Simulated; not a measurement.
**GeH4+ (doublet): correlated methods under varied settings at scale of all distances = 1.126**

What do other methods and options give for GeH4+ (doublet) at this geometry, and how long do they take?

Computed with an electronic-structure code, Gaussian basis. Level: the settings change from run to run.

13 further runs of the same task are left out: 10 that didn't finish, 3 set aside as unsound or not needed.

## Step 1: The system

The geometry derives from a PBE0/def2-TZVP stationary point (not a proven minimum). All distances are scaled together. No spin-orbit coupling is included. The filled d shell of Ge may be among the frozen orbitals whatever the setting's name suggests; the logs give the count.

5 atoms, charge 1, spin multiplicity 2.

Atoms are counted from 1 here; the program's logs count them from 0.

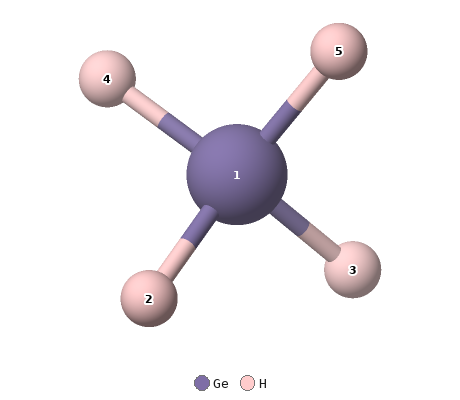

The geometry (germanium purple, hydrogen pink); atoms are numbered from 1 in the order of the file.

## Step 2: CASCI(5,4)/STO-3G

Input file in.yaml:

```yaml
crystal:
  periodic: [false, false, false]
  atoms:
    - {symbol: Ge, position_ang: [0.000000, 0.000000, 0.000000]}
    - {symbol: H, position_ang: [0.632027, 1.164200, 1.162697]}
    - {symbol: H, position_ang: [-0.641665, -1.159431, 1.162184]}
    - {symbol: H, position_ang: [-0.629686, 1.160700, -1.167457]}
    - {symbol: H, position_ang: [0.639324, -1.165470, -1.157424]}
basis:
  gaussian: {orbitals: STO-3G, fitting: {mean_field: def2-universal-jkfit}}
total_charge: 1
magnetization: {spin_polarized: false, initial_magnetization: 1}
correlation: {active_space: {window: {electrons: 5, orbitals: 4}, fixed_orbitals: true, states: [{multiplicity: 2, weights: [1, 1, 1]}, {multiplicity: 4, weights: [1]}]}}
output: {forces: true}
```

Launch:

```bash
> dft run in.yaml --threads 1 --pin off --events-out ev --progress --plain --max-ram 2393MiB
```

The program printed:

```text
Functional definition: HF
  name "HF"
  cite "Fock, Z. Phys. 61, 126 (1930) doi:10.1007/BF01340294"
  parent pbe
  exchange = exact_x
  correlation = 0
338 factors; integrals over basis functions are off by at most 1.6e-2 eV
mean field evaluation 1: about -55881.6466 eV, gradient 5.3e0 eV
mean field evaluation 2: about -55881.8266 eV, gradient 1.4e0 eV
mean field evaluation 4: about -55881.8419 eV, gradient 2.8e-4 eV
mean field evaluation 8: about -55881.8133 eV, gradient 8.3e-1 eV
mean field -55881.84191492 eV, -2053.6198123003 hartree, gradient 2.9e-6 eV, S^2 0.750000; 2 other end points of the search recorded, 0 dependent functions left out
reference -55881.84191492 eV, -2053.6198123003 hartree; 18, 17 occupied and 4, 5 virtual orbitals, 338 factors
state -55882.08653988 eV, -2053.6288021020 hartree
state -55879.85448412 eV, -2053.5467755657 hartree
state -55879.85448321 eV, -2053.5467755322 hartree
state -55874.31039108 eV, -2053.3430339042 hartree
the calculation of the forces begins
Total energy: -55879.02647457 eV, -2053.5163467760 hartree
Atom 0 at     0.000000     0.000000     0.000000 Å, force    -0.000001     0.000000    -0.000000 eV/Å
Atom 1 at     0.632027     1.164200     1.162697 Å, force    -0.751433    -1.887412    -1.883571 eV/Å
Atom 2 at    -0.641665    -1.159431     1.162184 Å, force     0.767057     1.879679    -1.885002 eV/Å
Atom 3 at    -0.629686     1.160700    -1.167457 Å, force     0.747639    -1.881191     1.891285 eV/Å
Atom 4 at     0.639324    -1.165470    -1.157424 Å, force    -0.763261     1.888925     1.877289 eV/Å
Dipole moment:     0.000000    -0.000000     0.000000 e Å
```

Wall time 0.24 s (1 thread of Arm Neoverse V2, shared host).

From the report: 6 determinants; active occupations (of the averaged states) 1.75, 1.50, 1.48, 0.28.

## Step 3: CASCI(3,6)/6-31G

Input file in.yaml:

```yaml
crystal:
  periodic: [false, false, false]
  atoms:
    - {symbol: Ge, position_ang: [0.000000, 0.000000, 0.000000]}
    - {symbol: H, position_ang: [0.632027, 1.164200, 1.162697]}
    - {symbol: H, position_ang: [-0.641665, -1.159431, 1.162184]}
    - {symbol: H, position_ang: [-0.629686, 1.160700, -1.167457]}
    - {symbol: H, position_ang: [0.639324, -1.165470, -1.157424]}
basis:
  gaussian: {orbitals: 6-31G}
total_charge: 1
magnetization: {spin_polarized: false, initial_magnetization: 1}
hamiltonian: {pseudopotentials: {relativity: scalar}}
correlation: {active_space: {window: {electrons: 3, orbitals: 6}, fixed_orbitals: true}}
```

The command is unchanged.

The program printed:

```text
Functional definition: HF
  name "HF"
  cite "Fock, Z. Phys. 61, 126 (1930) doi:10.1007/BF01340294"
  parent pbe
  exchange = exact_x
  correlation = 0
381 factors; integrals over basis functions are off by at most 1.9e-4 eV
mean field evaluation 1: about -56986.6275 eV, gradient 8.0e0 eV
mean field evaluation 2: about -56986.6461 eV, gradient 8.0e0 eV
mean field evaluation 4: about -56986.8684 eV, gradient 1.1e0 eV
mean field evaluation 8: about -56986.8710 eV, gradient 2.1e-4 eV
mean field evaluation 16: about -56986.8654 eV, gradient 3.1e-1 eV
mean field -56986.87099280 eV, -2094.2288818968 hartree, gradient 1.6e-6 eV, S^2 0.750000; 2 other end points of the search recorded, 0 dependent functions left out
reference -56986.87099280 eV, -2094.2288818968 hartree; 18, 17 occupied and 19, 20 virtual orbitals, 381 factors
state -56987.41396709 eV, -2094.2488358340 hartree
WARN: the results are in doubt because the space or a class takes a part of the degenerate orbitals at -19.0830 eV
Total energy: -56987.41396709 eV, -2094.2488358340 hartree
Relativity: scalar
In doubt: the space or a class takes a part of the degenerate orbitals at -19.0830 eV
```

Wall time 0.39 s (1 thread of Arm Neoverse V2, shared host).

From the report: 27 determinants; active occupations 1.94, 1.01, 0.04, 0.01, 0.00, 0.00. Mind the lines of doubt at the end of the log.

## Step 4: CASSCF(7,5)/6-31G

Changes to in.yaml since step 3:

```diff
@@ -9,6 +9,6 @@
 basis:
-  gaussian: {orbitals: 6-31G}
+  gaussian: {orbitals: 6-31G, point_charges: [{charge: -0.50, position_ang: [4.265, -0.590, -0.855]}]}
 total_charge: 1
 magnetization: {spin_polarized: false, initial_magnetization: 1}
-hamiltonian: {pseudopotentials: {relativity: scalar}}
-correlation: {active_space: {window: {electrons: 3, orbitals: 6}, fixed_orbitals: true}}
+correlation: {active_space: {window: {electrons: 7, orbitals: 5}}}
+output: {forces: true}
```

Launched as before.

The program printed:

```text
Functional definition: HF
  name "HF"
  cite "Fock, Z. Phys. 61, 126 (1930) doi:10.1007/BF01340294"
  parent pbe
  exchange = exact_x
  correlation = 0
378 factors; integrals over basis functions are off by at most 3.5e-4 eV
mean field evaluation 1: about -56515.6530 eV, gradient 6.2e0 eV
mean field evaluation 2: about -56515.6544 eV, gradient 6.2e0 eV
mean field evaluation 4: about -56515.8808 eV, gradient 7.3e-1 eV
mean field evaluation 8: about -56515.8841 eV, gradient 2.1e-2 eV
mean field evaluation 16: about -56515.8619 eV, gradient 2.2e-1 eV
mean field evaluation 32: about -56515.7846 eV, gradient 2.3e0 eV
mean field -56515.88408493 eV, -2076.9204322790 hartree, gradient 1.4e-6 eV, S^2 0.750000; 4 other end points of the search recorded, 0 dependent functions left out
reference -56515.88408493 eV, -2076.9204322790 hartree; 18, 17 occupied and 19, 20 virtual orbitals, 378 factors
state -56516.63121165 eV, -2076.9478886795 hartree
the calculation of the forces begins
Total energy: -56516.63121165 eV, -2076.9478886795 hartree
Atom 0 at     0.000000     0.000000     0.000000 Å, force     0.228910     0.527833     3.195458 eV/Å
Atom 1 at     0.632027     1.164200     1.162697 Å, force    -0.760440    -1.599377    -1.924822 eV/Å
Atom 2 at    -0.641665    -1.159431     1.162184 Å, force     0.774474     1.409401    -1.947837 eV/Å
Atom 3 at    -0.629686     1.160700    -1.167457 Å, force     0.398510    -0.955268     0.398445 eV/Å
Atom 4 at     0.639324    -1.165470    -1.157424 Å, force    -0.241536     0.585494     0.220414 eV/Å
Dipole moment:     0.081164    -0.067706    -0.221366 e Å
```

It took 1.6 s on 1 thread of Arm Neoverse V2, shared host.

From the report: 50 determinants; active occupations 2.00, 1.99, 1.94, 1.01, 0.06.

## Step 5: HF/6-31G

Input file in.yaml:

```yaml
crystal:
  periodic: [false, false, false]
  atoms:
    - {symbol: Ge, position_ang: [0.000000, 0.000000, 0.000000]}
    - {symbol: H, position_ang: [0.632027, 1.164200, 1.162697]}
    - {symbol: H, position_ang: [-0.641665, -1.159431, 1.162184]}
    - {symbol: H, position_ang: [-0.629686, 1.160700, -1.167457]}
    - {symbol: H, position_ang: [0.639324, -1.165470, -1.157424]}
basis:
  gaussian: {orbitals: 6-31G}
total_charge: 1
magnetization: {spin_polarized: true, initial_magnetization: 1}
hamiltonian: {xc: hf}
scf: {lower_state_search: full}
output: {orbitals: {seedname: orbitals}}
```

Same command.

The program printed:

```text
Functional definition: HF
  name "HF"
  cite "Fock, Z. Phys. 61, 126 (1930) doi:10.1007/BF01340294"
  parent pbe
  exchange = exact_x
  correlation = 0
378 factors; integrals over basis functions are off by at most 3.5e-4 eV
mean field evaluation 1: about -56514.0430 eV, gradient 5.2e0 eV
mean field evaluation 2: about -56514.0442 eV, gradient 5.2e0 eV
mean field evaluation 4: about -56514.4575 eV, gradient 1.4e0 eV
mean field evaluation 8: about -56514.5247 eV, gradient 2.4e-2 eV
mean field evaluation 16: about -56514.1962 eV, gradient 2.0e0 eV
mean field evaluation 32: about -56511.8807 eV, gradient 8.8e0 eV
mean field evaluation 64: about -56512.2661 eV, gradient 1.0e1 eV
mean field evaluation 96: about -56514.1915 eV, gradient 4.9e0 eV
mean field -56514.52471145 eV, -2076.8704762251 hartree, gradient 8.9e-6 eV, S^2 0.838186; 3 other end points of the search recorded, 0 dependent functions left out
reference -56514.52471145 eV, -2076.8704762251 hartree; 18, 17 occupied and 19, 20 virtual orbitals, 378 factors
Total energy: -56514.52471145 eV, -2076.8704762251 hartree
```

It took 0.76 s on 1 thread of Arm Neoverse V2, shared host.

From the report: ⟨S²⟩ of the determinant 0.838 (pure doublet: 0.75).

## Step 6: CCSD/def2-mTZVP

Changes to in.yaml since step 5:

```diff
@@ -9,7 +9,8 @@
 basis:
-  gaussian: {orbitals: 6-31G}
+  gaussian: {orbitals: def2-mTZVP}
 total_charge: 1
-magnetization: {spin_polarized: true, initial_magnetization: 1}
-hamiltonian: {xc: hf}
-scf: {lower_state_search: full}
-output: {orbitals: {seedname: orbitals}}
+magnetization: {spin_polarized: false, initial_magnetization: 1}
+hamiltonian: {xc: {name: r2SCAN}}
+correlation: {method: ccsd, electrons: all, diis_vectors: 4}
+accuracy: high
+scf: {omitted_lower_state_checks: [cluster_reference]}
```

Same command.

The program printed:

```text
Functional definition: r2SCAN
  name "r2SCAN"
  cite "Furness, Kaplan, Ning, Perdew & Sun, J. Phys. Chem. Lett. 11, 8208 (2020) doi:10.1021/acs.jpclett.0c02405"
  cite "Furness, Kaplan, Ning, Perdew & Sun, J. Phys. Chem. Lett. 11, 9248 (2020) doi:10.1021/acs.jpclett.0c03077"
  parent r2scan
  parameter k0 = 0.174
  parameter k1 = 0.065
  parameter a1 = 4.9479
  exchange = r2scan_x(k0 = k0, k1 = k1, a1 = a1)
  correlation = r2scan_c
these checks for a lower state are left out or cut short: cluster_reference
896 factors; integrals over basis functions are off by at most 4.4e-9 eV
mean field evaluation 1: about -56569.8782 eV, gradient 9.2e0 eV
mean field evaluation 2: about -56569.8758 eV, gradient 9.2e0 eV
mean field evaluation 4: about -56570.0738 eV, gradient 1.4e0 eV
mean field evaluation 8: about -56570.0782 eV, gradient 9.6e-4 eV
mean field evaluation 16: about -56570.0782 eV, gradient 3.2e-7 eV
mean field -56570.07815362 eV, -2078.9120275692 hartree, gradient 1.8e-8 eV, S^2 0.750000; 0 other end points of the search recorded, 0 dependent functions left out
reference -56523.07335739 eV, -2077.1846331690 hartree; 18, 17 occupied and 30, 31 virtual orbitals, 896 factors
second order -10.21458671 eV of doubles, -0.57785934 eV of singles
cycle   1  -9.82296509 eV  change    9.6e-1 eV  update   9.9e-2
cycle   2  -10.45156501 eV  change   -6.3e-1 eV  update   4.0e-2
cycle   3  -10.52770408 eV  change   -7.6e-2 eV  update   1.8e-2
cycle   4  -10.51838451 eV  change    9.3e-3 eV  update   5.1e-3
cycle   5  -10.52498441 eV  change   -6.6e-3 eV  update   2.5e-3
cycle   6  -10.52317020 eV  change    1.8e-3 eV  update   1.3e-3
cycle   7  -10.52433286 eV  change   -1.2e-3 eV  update   5.9e-4
cycle   8  -10.52421671 eV  change    1.2e-4 eV  update   1.7e-4
cycle   9  -10.52441452 eV  change   -2.0e-4 eV  update   7.0e-5
cycle  10  -10.52438115 eV  change    3.3e-5 eV  update   2.8e-5
cycle  11  -10.52441530 eV  change   -3.4e-5 eV  update   1.1e-5
cycle  12  -10.52441444 eV  change    8.6e-7 eV  update   5.4e-6
cycle  13  -10.52441739 eV  change   -2.9e-6 eV  update   2.9e-6
cycle  14  -10.52441999 eV  change   -2.6e-6 eV  update   1.7e-6
cycle  15  -10.52441827 eV  change    1.7e-6 eV  update   8.8e-7
cycle  16  -10.52441990 eV  change   -1.6e-6 eV  update   4.6e-7
cycle  17  -10.52441931 eV  change    5.9e-7 eV  update   2.1e-7
cycle  18  -10.52441958 eV  change   -2.6e-7 eV  update   8.9e-8
cycle  19  -10.52441954 eV  change    3.1e-8 eV  update   5.0e-8
cycle  20  -10.52441954 eV  change    2.1e-9 eV  update   3.0e-8
cycle  21  -10.52441892 eV  change    6.2e-7 eV  update   1.3e-7
cycle  22  -10.52441873 eV  change    1.9e-7 eV  update   5.3e-8
cycle  23  -10.52441868 eV  change    4.3e-8 eV  update   2.2e-8
cycle  24  -10.52441866 eV  change    2.2e-8 eV  update   8.8e-9
cycle  25  -10.52441868 eV  change   -1.4e-8 eV  update   3.5e-9
cycle  26  -10.52441867 eV  change    6.3e-9 eV  update   1.5e-9
cycle  27  -10.52441867 eV  change   -2.3e-9 eV  update  6.1e-10
Total energy: -56533.59777606 eV, -2077.5713984215 hartree
Checks for a lower state left out: cluster_reference
```

Wall time 11 s (1 thread of Arm Neoverse V2, shared host).

From the report: correlation -10.5244 eV; T1 0.013; largest double amplitude 0.09. The orbitals are Kohn-Sham ones, so correlation energy and T1 don't compare with those on Hartree-Fock orbitals.

(Continued in part 2 of 2.)
